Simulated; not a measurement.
# Single-point calculation of Al

System: Al (1 atom in the cell).
Method: DFT PBE, scalar-relativistic, plane waves, PAW, no spin polarisation.

The structure derives from an entry of the Crystallography Open Database. It belongs to a series of runs on one base structure; here: band edges of the strained film's bulk. Figures and captions count atoms from 1; the log counts them from 0 in places.

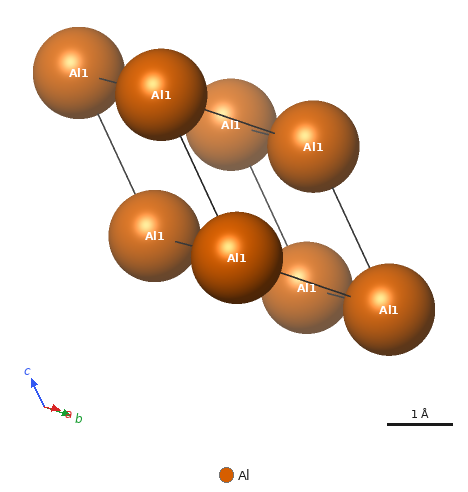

**Figure 1.** The input geometry (spheres-only view of the reduced cell, seen at an oblique angle; atoms are numbered from 1 in the order of the input). An atom can appear more than once, as a periodic image.

Input file:
```yaml
crystal:
  lattice:
    - [2.8072874506, -4.3278e-06, 0.0049293747]
    - [-4.3278e-06, 2.8072874506, 0.0049293747]
    - [1.4072648037, 1.4072648037, 2.057845669]
  atoms:
    - { symbol: Al, position: [0.0, 0.0, 0.0] }
basis:
  ecutwfc: 420
kpoints:
  mp_grid: { grid: [12, 12, 17] }
hamiltonian:
  xc: pbe
scf:
  occupations: { method: gaussian, width: 0.1 }
output:
  forces: true
  stress: true
  eigenvalues: true
```

Machine: 1 thread of Intel Xeon @ 2.70GHz, 189 GiB of memory available, shared host.

Launched with:
```bash
dft run input.yaml --threads 1 --pin off --max-ram 2560MiB --backend cpu --events-out ev --progress --plain --runs-dir out
```

Log:
```
Engine: dft, x86_64-unknown-linux-gnu
Pseudopotentials: kind: paw
Pseudopotential: Al, paw, valence charge 3, recommended cutoff 420 eV (normal), Al.paw
Functional definition: PBE
  parameter kappa = 0.804
  parameter beta = 0.06672455060314922
  exchange = pbe_x(kappa = kappa, mu = beta*pi^2/3)
  correlation = pbe_c(beta = beta)
Crystal: 1 atoms, lattice volume = 16.179 Å³
Basis set: ecut = 420 eV, 331 PW (Γ), exchange–correlation on 40×40×40 points (8 copies of the dense FFT grid, shifted against one another)
Bands: 6, of which v1, the nominal top of the filled ones, is band 2 counted from 1 (1 counted from 0)
Symmetry: 4 space group operations
Space group: C2/m (ITA 12), of the structure as read, at distance tolerance 2.5e-5 Å
k-points: 667 of 2448
Non-local potential: Al, projectors of the file, l = 0: 2, l = 1: 2, l = 2: 1
PAW form: soft (Blöchl's): semilocal exchange-correlation on the pseudo side does not see the compensation charge
PAW one-centre angular grid: Al, 110 points (default); XC on 64 Gauss nodes
Initial density: superposition of atomic densities (neutral atoms: chi_scale 0, normalization atom), corrected by the library's trained network
Initial wavefunctions: pseudopotential atomic-orbital guess
Functional: x = pbe(κ = 0.804, μ = 0.2195149727645171), c = pbe(β = 0.06672455060314922)
SCF iter   1: F=—  HF=-537.498610 eV  |F-HF|=—  |Δ(HF+E_count)|=         —  Δρ=5.56e-4  dr2=2.56e-5  ethr=1.77e-3  ⟨swp⟩=4.7  Hψ=34086  notcnv=0
preconditioner: auto → none  [metal: Δε(μ)=0.006 eV  Ē_g=13.369 eV  σ=0.100 eV  W_gap=0.04  n_scr=0 (ndim 8)  ℏωp=16.0 eV  f_vac=0.000  D(μ)=0.40/eV (n_scr^D=0)]
SCF iter   2: F=—  HF=-537.498646 eV  |F-HF|=—  |Δ(HF+E_count)|=   3.62e-5  Δρ=2.65e-4  dr2=4.68e-6  ethr=8.53e-7  ⟨swp⟩=2.0  Hψ=10144  notcnv=0  defer=1
iter 3 did not close the SCF: its close was put off for the readings that it lacked (scf_convergence_deferred on its scf_iter line)
SCF iter   3: F=-537.498655 eV  HF=-537.498655 eV  |F-HF|=4.88e-8  |Δ(HF+E_count)|=   9.37e-6  Δρ=2.19e-5  dr2=3.65e-8  ethr=1.56e-7  ⟨swp⟩=1.6  Hψ=4128  notcnv=0  defer=1
iter 4 did not close the SCF: its close was put off for the readings that it lacked (scf_convergence_deferred on its scf_iter line)
SCF iter   4: F=-537.498655 eV  HF=-537.498655 eV  |F-HF|=2.05e-11  |Δ(HF+E_count)|=   4.77e-8  Δρ=1.85e-6  dr2=4.58e-10  ethr=1.22e-9  ⟨swp⟩=1.2  Hψ=3821  notcnv=0  defer=1
iter 5 did not close the SCF: its close was put off for the readings that it lacked (scf_convergence_deferred on its scf_iter line)
SCF iter   5: F=-537.498655 eV  HF=-537.498655 eV  |F-HF|=1.14e-13  |Δ(HF+E_count)|=  1.15e-11  Δρ=1.43e-7  dr2=2.63e-12  ethr=1.53e-11  ⟨swp⟩=1.0  Hψ=3716  notcnv=0  defer=1
SCF iter   6: F=-537.498655 eV  HF=-537.498655 eV  |F-HF|=2.27e-13  |Δ(HF+E_count)|=  1.14e-13  Δρ=1.29e-8  dr2=2.78e-14  ethr=1.00e-12  ⟨swp⟩=2.0  Hψ=12936  notcnv=0
SCF 1 converged in 6 iterations: F = -537.498655 eV  dr2 = 2.78e-14
  greatest PAW one-centre occupation: 0.447 electrons in one spin orbital (limit 2), on the Al atom at site 0 (counted from 0), in its partial waves of l = 0
```

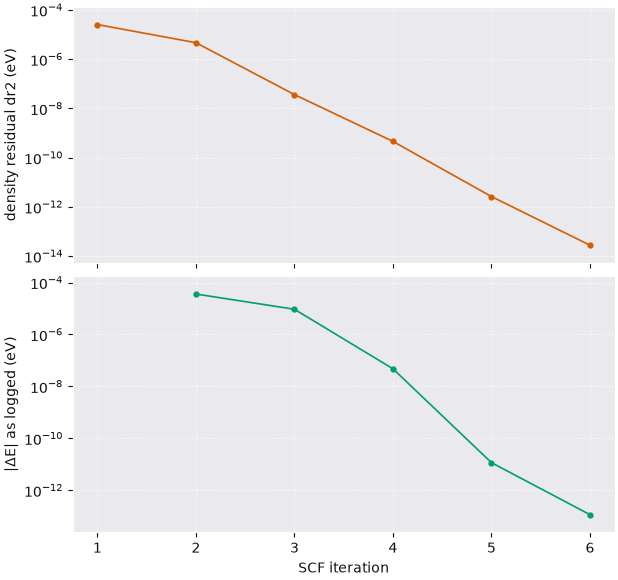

**Figure 2.** Convergence of the self-consistent field: density residual dr2 and size of the energy change against the SCF iteration. The residual falls at every step.

```
SCF converged after 6 iterations
Free energy (F): -537.498655 eV
Harris-Foulkes:  -537.498655 eV  (|F-HF|=2.27e-13)
Internal energy: -537.496649 eV  (E = F + TS)
E sigma→0 (E₀):  -537.497652 eV
Entropy (-TS):   -0.002007 eV (-2.007 meV/atom)
Fermi energy:    8.111460 eV
--- Per-component energies (eV) ---
  E_band       = 11.025935
  E_kinetic    = 23.071689
  E_local      = 10.192359  (includes V_loc(G=0)·N_el)
  E_nonlocal   = 10.363891
  E_hartree    = 0.108251
  E_xc         = -39.862480
  E_vxc        = -29.127150  (∫ρ·V_xc dr)
  E_paw        = -467.373557  (= ΣΔE_a)
  E_vpaw       = -3.691354  (= ΣTr[D̂ρ^β])
  E_aug_tail   = -0.000002  (compensation charges beyond the density's cutoff)
  E_ewald      = -73.996799
  E_smearing   = -0.002007  (= −TS)
  E_closure    = -0.000000  (closes the sum)
  Σ components = -537.498655   (vs F -537.498655, Δ=0.00e0)
--- Forces (eV/Å), atoms counted from 1 ---
  atom   1  Al     0.00000000     0.00000000     0.00000000
  max |Σ_I F_I| component: 0.00e0 eV/Å
--- Stress (GPa, compression-positive) ---
        2.596874      -0.060460       0.020225
       -0.060460       2.596874       0.020225
        0.020225       0.020225       0.009663
  P = ⅓ Tr σ = 1.7345 GPa (17.345 kbar)
--- Band table (eV; the first three rows and the last of 667) ---
  k-point 0: bands = ["-3.1126", "20.5280", "20.9192", "20.9356", "22.4509", "22.4959"]
  k-point 1: bands = ["-2.9912", "19.7774", "19.9038", "19.9452", "22.3229", "23.6895"]
  k-point 2: bands = ["-2.6275", "18.4455", "18.5489", "18.5884", "21.6157", "22.2675"]
  k-point 666: bands = ["5.3793", "6.8043", "12.4642", "13.5419", "14.3807", "17.4501"]
```

Results in brief:

```csv
quantity,value
outcome,converged
space group (tolerance 0.01 Å),C2/m (12)
electrons treated,3
free energy,−537.4987 eV
Fermi energy,8.111 eV
gap on the k-point mesh,none (metallic)
pressure,1.73 GPa
largest force (length of the vector),under 0.001 eV/Å
wall time,3.5 s
peak memory,0.38 GiB
```
